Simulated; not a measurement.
# Run report: Si$_{6}$CO, geometry relaxation (part 1 of 2)

System: Si$_{6}$CO (slab, 8 atoms in the cell).
Method: DFT PBE, scalar-relativistic, plane waves, PAW, PAW set soft_1, no spin polarisation.

The structure derives from a Materials Project entry. The input holds or restrains some coordinates. Forces given for the steps count only the free coordinates.

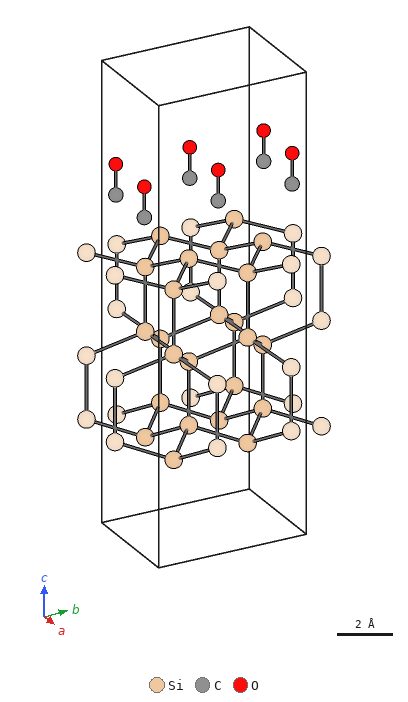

Fig. 1: The input geometry (ball-and-stick view of the 2 × 2 repeat of the cell, with the vacuum cut short, seen slightly off an axis; neighbours outside the cell are drawn fainter). An atom can appear more than once, as a periodic image.

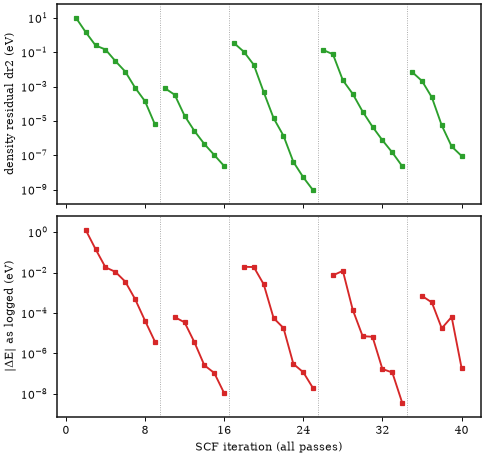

Fig. 2: Convergence of the self-consistent field: density residual dr2 and size of the energy change against the SCF iteration. The dotted lines part the SCF passes of the relaxation: geometry steps, rejected trials and re-solves on a re-selected basis. The 5 passes take 6 to 9 iterations each, 40 in all.

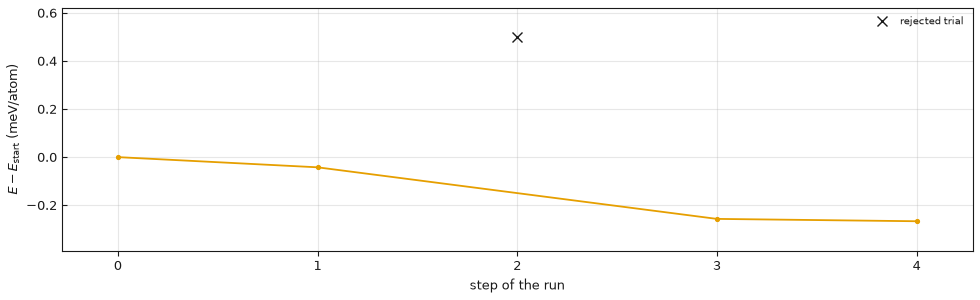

Fig. 3: Progress of the restrained relaxation, step by step (the first geometry is step 0 here and step 1 in the log).

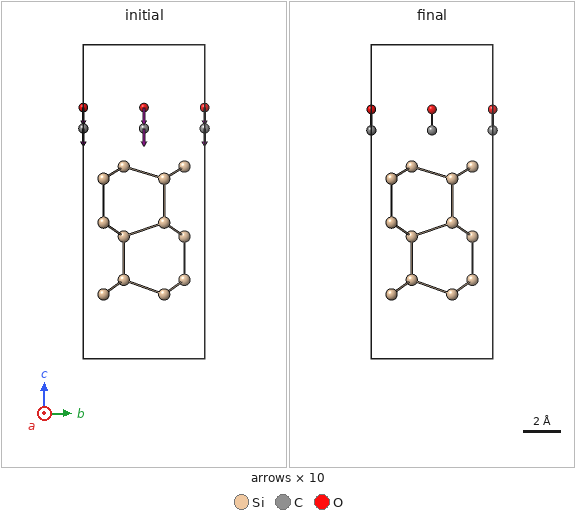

Fig. 4: Before (left) and after (right) the restrained relaxation, at one scale (ball-and-stick view of the 1 × 2 repeat of the cell, with the vacuum cut short, along the a axis). The pink arrows give the displacements, magnified 10 times. The energy falls by 0.3 meV per atom in 4 geometry steps. The largest force component goes from 0.037 to 0.015 eV/Å. The line search rejected the trial step at point 2 (counted from 0) and went back. The largest moves, 0.10 Å, are those of C7 and O8. By element the largest moves are C 0.10 Å, O 0.10 Å. Si stays in place. The cell doesn't change. (Atoms are counted from 1 in the order of the input.)

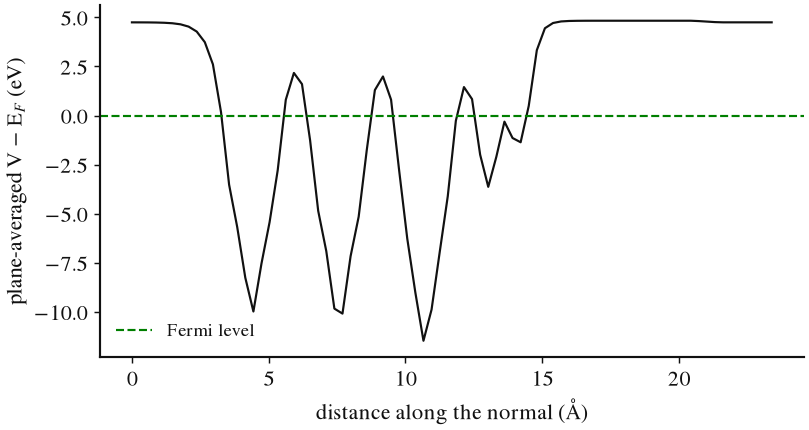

Fig. 5: Plane average of the electrostatic potential energy of an electron across the cell, from the Fermi level. The vacuum level lies 4.83 eV above the Fermi level on the upper side and 4.75 eV on the lower.

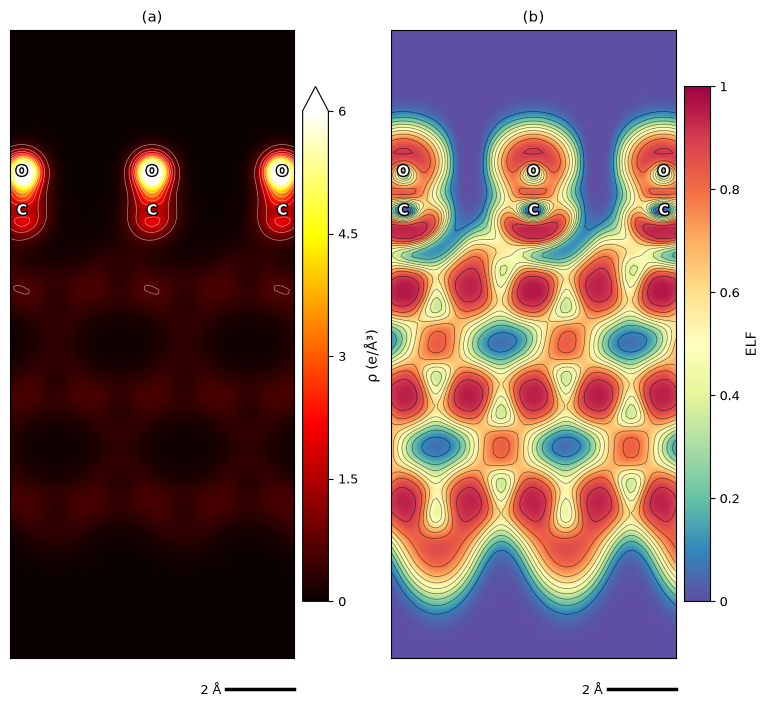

Fig. 6: (a) valence electron density; (b) electron localisation function on the (100) plane of the calculation cell, a cut from vacuum to vacuum. C–O (1.15 Å): ρ is about 3.9 e/Å³ halfway; the ELF peaks at about 0.85 between the atoms (inside overlapping PAW spheres, so only a guide) (a double or triple bond). The density dies away to nearly zero in the vacuum. The fields are those of the smooth PAW valence density.

These pictures come from the run below.

## Input
```yaml
crystal:
  lattice:
    - [3.8510821792, 0.0, 0.0]
    - [-1.9255410896, 3.3351349992, 0.0]
    - [0.0, 0.0, 23.6820432237]
  atoms:
    - { symbol: Si, position: [0.6666666667, 0.3333333333, 0.168904345] }
    - { symbol: Si, position: [0.3333333333, 0.6666666667, 0.2027310373] }
    - { symbol: Si, position: [0.3333333333, 0.6666666667, 0.3032821342] }
    - { symbol: Si, position: [0.6666666667, 0.3333333333, 0.3355611034] }
    - { symbol: Si, position: [0.6666666667, 0.3333333333, 0.4374962213] }
    - { symbol: Si, position: [0.3333333333, 0.6666666667, 0.4658400088] }
    - { symbol: C, position: [0.5, 1.0, 0.5541234577] }
    - { symbol: O, position: [0.5, 1.0, 0.6026834569] }
basis:
  ecutwfc: 420
kpoints:
  mp_grid: { grid: [9, 9, 1] }
hamiltonian:
  xc: pbe
  pseudopotentials: { kind: paw, paw: { folder: soft_1 } }
scf:
  occupations: { method: gaussian, width: 0.05 }
output:
  forces: true
  eigenvalues: true
  write_density: true
  write_potential: true
  elf: true
  volumetric_format: npy
relax:
  adjacent_minimum: "off"
  f_tol: 0.025
  max_steps: 16
  constraints: [{ sites: [0, 1, 2, 3, 4, 5] }, { sites: [6, 7], fix: xy }]
efield:
  axis: 3
  dipole_correction: true
  ramp_width: 0.04
```

Run as:
```bash
dft run input.yaml --threads 1 --pin off --max-ram 3072MiB --backend cpu --events-out ev --progress --plain --runs-dir out
```

## The program's output
```
Engine: dft, aarch64-unknown-linux-gnu
Pseudopotentials: kind: paw
Pseudopotential: Si, paw, valence charge 4, recommended cutoff 420 eV (normal), [file]
Pseudopotential: C, paw, valence charge 4, recommended cutoff 420 eV (normal), [file]
Pseudopotential: O, paw, valence charge 6, recommended cutoff 420 eV (normal), [file]
Functional definition: PBE
  parameter kappa = 0.804
  parameter beta = 0.06672455060314922
  exchange = pbe_x(kappa = kappa, mu = beta*pi^2/3)
  correlation = pbe_c(beta = beta)
Crystal: 8 atoms, lattice volume = 304.169 Å³
Basis set: ecut = 420 eV, 5935 PW (Γ), exchange–correlation on 54×54×320 points (8 copies of the dense FFT grid, shifted against one another)
Bands: 25, of which v1, the nominal top of the filled ones, is band 17 counted from 1 (16 counted from 0)
Symmetry: 2 space group operations
Space group: Cm (ITA 8), of the structure as read, at distance tolerance 6.7e-5 Å
k-points: 25 of 81 (time reversal used)
Non-local potential: Si, projectors of the file, l = 0: 2, l = 1: 2, l = 2: 1
Non-local potential: C, projectors of the file, l = 0: 2, l = 1: 2, l = 2: 1
Non-local potential: O, projectors of the file, l = 0: 2, l = 1: 2, l = 2: 1
PAW form: soft (Blöchl's): semilocal exchange-correlation on the pseudo side does not see the compensation charge
PAW one-centre angular grid: Si, 110 points (default); XC on 64 Gauss nodes
PAW one-centre angular grid: C, 110 points (default); XC on 64 Gauss nodes
PAW one-centre angular grid: O, 110 points (default); XC on 64 Gauss nodes
Initial density: superposition of atomic densities (neutral atoms: chi_scale 0, normalization atom)
Initial wavefunctions: pseudopotential atomic-orbital guess
Functional: x = pbe(κ = 0.804, μ = 0.2195149727645171), c = pbe(β = 0.06672455060314922)
SCF iter   1: F=—  HF=-4630.379229 eV  |F-HF|=—  |Δ(HF+E_count)|=         —  Δρ=4.27e-2  dr2=1.04e1  ethr=3.10e-3  p=-0.000 e·Å  D=-3.18e-7 V/Å  ΔV_dip=0.00 eV  dr2_dipole=2.69e0  V_vac-E_F(+/−)=6.10/6.10 eV  ⟨swp⟩=11.2  Hψ=4789  notcnv=0  defer=1
efield: sawtooth ramp at fractional position 0.8658 (placed from the atoms, in the widest stretch of the axis that holds none; the zero of the levels goes with the place), width 0.0400; the density the first Hamiltonian is built on has a dipole p = -0.000 e·Å; the dipole correction subtracts the counter field D = -3.18e-7 V/Å, which shifts the + side's vacuum level by +0.00 eV against the − side's; the planar-averaged density in the ramp window peaks in size at 5.5e-7 e/Å³
preconditioner: auto → LDOS  [metal: Δε(μ)=0.040 eV  Ē_g=8.239 eV  σ=0.050 eV  W_gap=0.40  n_scr=20 (ndim 8)  ℏωp=12.0 eV  f_vac=0.429  D(μ)=3.21/eV (n_scr^D=10)  β→1.0]
SCF iter   2: F=—  HF=-4629.103580 eV  |F-HF|=—  |Δ(HF+E_count)|=    1.28e0  Δρ=1.62e-2  dr2=1.48e0  ethr=3.10e-3  p=0.134 e·Å  D=7.97e-2 V/Å  ΔV_dip=-1.89 eV  dr2_dipole=8.95e-1  V_vac-E_F(+/−)=3.62/5.51 eV  ⟨swp⟩=3.2  Hψ=1541  notcnv=0  defer=63
SCF iter   3: F=—  HF=-4628.960459 eV  |F-HF|=—  |Δ(HF+E_count)|=   1.43e-1  Δρ=5.11e-3  dr2=2.47e-1  ethr=3.10e-3  p=0.045 e·Å  D=2.65e-2 V/Å  ΔV_dip=-0.63 eV  dr2_dipole=8.17e-2  V_vac-E_F(+/−)=4.80/5.43 eV  ⟨swp⟩=2.2  Hψ=1129  notcnv=0  defer=63
SCF iter   4: F=—  HF=-4628.942358 eV  |F-HF|=—  |Δ(HF+E_count)|=   1.81e-2  Δρ=3.31e-3  dr2=1.43e-1  ethr=7.26e-4  p=0.038 e·Å  D=2.26e-2 V/Å  ΔV_dip=-0.54 eV  dr2_dipole=5.08e-2  V_vac-E_F(+/−)=4.70/5.23 eV  ⟨swp⟩=2.4  Hψ=1225  notcnv=0  defer=58
SCF iter   5: F=—  HF=-4628.931591 eV  |F-HF|=—  |Δ(HF+E_count)|=   1.08e-2  Δρ=1.52e-3  dr2=3.06e-2  ethr=4.20e-4  p=0.017 e·Å  D=9.87e-3 V/Å  ΔV_dip=-0.23 eV  dr2_dipole=6.12e-3  V_vac-E_F(+/−)=4.74/4.97 eV  ⟨swp⟩=2.5  Hψ=1096  notcnv=0  defer=58
SCF iter   6: F=—  HF=-4628.928043 eV  |F-HF|=—  |Δ(HF+E_count)|=   3.55e-3  Δρ=7.07e-4  dr2=7.43e-3  ethr=8.99e-5  p=0.003 e·Å  D=1.86e-3 V/Å  ΔV_dip=-0.04 eV  dr2_dipole=3.08e-4  V_vac-E_F(+/−)=4.80/4.85 eV  ⟨swp⟩=2.2  Hψ=925  notcnv=0  defer=58
SCF iter   7: F=—  HF=-4628.927562 eV  |F-HF|=—  |Δ(HF+E_count)|=   4.81e-4  Δρ=2.21e-4  dr2=8.47e-4  ethr=2.19e-5  p=-0.002 e·Å  D=-9.40e-4 V/Å  ΔV_dip=0.02 eV  dr2_dipole=2.24e-4  V_vac-E_F(+/−)=4.78/4.76 eV  ⟨swp⟩=2.0  Hψ=722  notcnv=0  defer=58
SCF iter   8: F=—  HF=-4628.927603 eV  |F-HF|=—  |Δ(HF+E_count)|=   4.14e-5  Δρ=8.85e-5  dr2=1.39e-4  ethr=2.49e-6  p=-0.002 e·Å  D=-1.15e-3 V/Å  ΔV_dip=0.03 eV  dr2_dipole=2.95e-5  V_vac-E_F(+/−)=4.77/4.74 eV  ⟨swp⟩=1.6  Hψ=648  notcnv=0  defer=58
SCF iter   9: F=-4628.927604 eV  HF=-4628.927607 eV  |F-HF|=3.66e-6  |Δ(HF+E_count)|=   3.84e-6  Δρ=3.34e-5  dr2=6.22e-6  ethr=4.60e-8  p=-0.001 e·Å  D=-7.36e-4 V/Å  ΔV_dip=0.02 eV  dr2_dipole=7.22e-7  V_vac-E_F(+/−)=4.77/4.75 eV  ⟨swp⟩=22.4  Hψ=7710  notcnv=0
SCF 1 converged in 9 iterations: F = -4628.927604 eV  dr2 = 6.22e-6
  greatest PAW one-centre occupation: 0.891 electrons in one spin orbital (limit 2), on the O atom at site 7 (counted from 0), in its partial waves of l = 0
relax step   1: F+E_penalty+E_count = -4628.92760351 eV  Δ(F+E_penalty+E_count) = +0.000e0 eV  max|allowed force component| = 3.740e-2 eV/Å  Δτ_max = 0.0000 Å  (9 SCF iters, dr2 threshold 1.56e-5 eV, accepted)
Initial density: handed on by an earlier stage of this run
Initial wavefunctions: those handed on with the density
iter 1 solved again at ethr=3.20e-6 eV; its pass at ethr=3.10e-3 eV (dr2=1.09e-3 eV) is discarded
SCF iter   1: F=—  HF=-4628.928043 eV  |F-HF|=—  |Δ(HF+E_count)|=         —  Δρ=9.76e-4  dr2=8.02e-4  ethr=3.20e-6  p=-0.001 e·Å  D=-7.36e-4 V/Å  ΔV_dip=0.02 eV  dr2_dipole=4.80e-5  V_vac-E_F(+/−)=4.77/4.75 eV  ⟨swp⟩=2.0  Hψ=2100  notcnv=0  defer=45
efield: sawtooth ramp at fractional position 0.8658 (handed on by an earlier solve), width 0.0400; the density the first Hamiltonian is built on has a dipole p = -0.001 e·Å; the dipole correction subtracts the counter field D = -7.36e-4 V/Å, which shifts the + side's vacuum level by +0.02 eV against the − side's; the planar-averaged density in the ramp window peaks in size at 1.7e-6 e/Å³
preconditioner: auto → LDOS  [metal: Δε(μ)=0.042 eV  Ē_g=8.004 eV  σ=0.050 eV  W_gap=0.39  n_scr=20 (ndim 8)  ℏωp=12.0 eV  f_vac=0.444  D(μ)=5.25/eV (n_scr^D=12)  β→1.0]
SCF iter   2: F=—  HF=-4628.927981 eV  |F-HF|=—  |Δ(HF+E_count)|=   6.23e-5  Δρ=2.86e-4  dr2=3.31e-4  ethr=2.36e-6  p=-0.001 e·Å  D=-8.61e-4 V/Å  ΔV_dip=0.02 eV  dr2_dipole=6.08e-5  V_vac-E_F(+/−)=4.77/4.75 eV  ⟨swp⟩=2.0  Hψ=797  notcnv=0  defer=45
SCF iter   3: F=—  HF=-4628.927947 eV  |F-HF|=—  |Δ(HF+E_count)|=   3.43e-5  Δρ=8.67e-5  dr2=1.98e-5  ethr=9.72e-7  p=-0.001 e·Å  D=-8.59e-4 V/Å  ΔV_dip=0.02 eV  dr2_dipole=7.29e-6  V_vac-E_F(+/−)=4.77/4.75 eV  ⟨swp⟩=2.0  Hψ=779  notcnv=0  defer=45
SCF iter   4: F=—  HF=-4628.927943 eV  |F-HF|=—  |Δ(HF+E_count)|=   3.51e-6  Δρ=1.86e-5  dr2=2.56e-6  ethr=5.83e-8  p=-0.001 e·Å  D=-7.99e-4 V/Å  ΔV_dip=0.02 eV  dr2_dipole=9.32e-7  V_vac-E_F(+/−)=4.77/4.75 eV  ⟨swp⟩=2.0  Hψ=829  notcnv=0  defer=45
SCF iter   5: F=—  HF=-4628.927943 eV  |F-HF|=—  |Δ(HF+E_count)|=   2.58e-7  Δρ=7.29e-6  dr2=4.48e-7  ethr=7.52e-9  p=-0.001 e·Å  D=-7.79e-4 V/Å  ΔV_dip=0.02 eV  dr2_dipole=1.97e-7  V_vac-E_F(+/−)=4.77/4.76 eV  ⟨swp⟩=2.6  Hψ=876  notcnv=0  defer=45
SCF iter   6: F=—  HF=-4628.927943 eV  |F-HF|=—  |Δ(HF+E_count)|=   1.08e-7  Δρ=2.51e-6  dr2=1.03e-7  ethr=2.94e-10  p=-0.001 e·Å  D=-7.51e-4 V/Å  ΔV_dip=0.02 eV  dr2_dipole=3.38e-8  V_vac-E_F(+/−)=4.77/4.76 eV  ⟨swp⟩=16.9  Hψ=5433  notcnv=0
SCF iter   7: F=-4628.927943 eV  HF=-4628.927943 eV  |F-HF|=1.77e-8  |Δ(HF+E_count)|=   1.08e-8  Δρ=1.02e-6  dr2=2.35e-8  ethr=2.94e-10  p=-0.001 e·Å  D=-7.30e-4 V/Å  ΔV_dip=0.02 eV  dr2_dipole=2.53e-9  V_vac-E_F(+/−)=4.77/4.76 eV  ⟨swp⟩=10.3  Hψ=4204  notcnv=0
SCF 2 converged in 7 iterations: F = -4628.927943 eV  dr2 = 2.35e-8
relax step   2: F+E_penalty+E_count = -4628.92794339 eV  Δ(F+E_penalty+E_count) = -3.399e-4 eV  max|allowed force component| = 5.777e-2 eV/Å  Δτ_max = 0.0096 Å  (7 SCF iters, accepted)
iter 1 solved again at ethr=9.86e-4 eV; its pass at ethr=3.10e-3 eV (dr2=3.35e-1 eV) is discarded
```

The PBE relaxation behind this (8 atoms in its input) needed 3.6 min on one thread of Arm Neoverse N1, with a peak memory of 0.51 GiB. The host was shared, and the program was a development build.
